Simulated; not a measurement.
# The band structure of BAs, by element

BAs, cubic, space group F4̄3m (No. 216); a = 4.777 Å. Calculated with the PBE functional (a plane-wave cutoff of 420 eV and 14 × 14 × 14 k-points). The size of the dots shows how much of each state lies on each element, as shares of the weight projected on atoms.

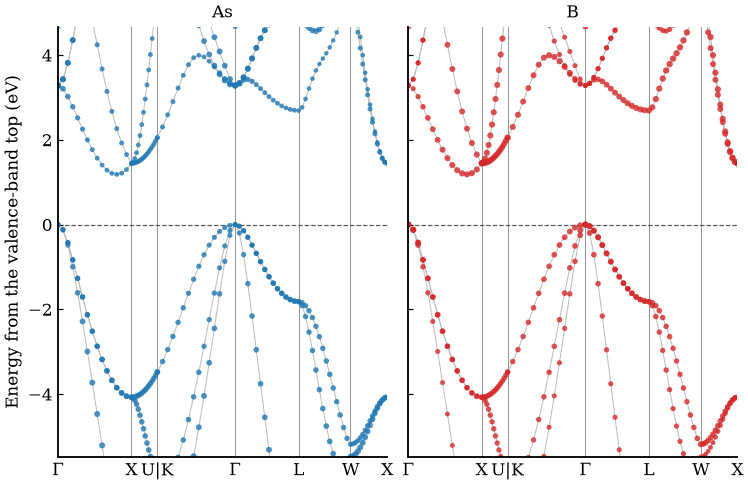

At the valence-band top, at Γ, 58 % of the weight lies on B and 42 % on As. At the conduction-band bottom, between X and Γ (about 20 % of the way from X), 62 % of the weight lies on B and 38 % on As. On the lines shown, the highest filled state is at Γ, the lowest empty one between X and Γ (about 20 % of the way from X). The gap between them is 1.18 eV and indirect; the smallest vertical gap is 3.28 eV, at Γ. PBE as a rule gives too small a gap, so the measured one is probably larger. Spin–orbit coupling isn't included.

The run (SCF, bands and DOS, PBE, BAs, 2 atoms, k-mesh 14×14×14, cutoff 420 eV, dense mesh 24×24×24) took 3.5 s on 4 threads of Intel Xeon at 2.60GHz (Ice Lake), shared host.
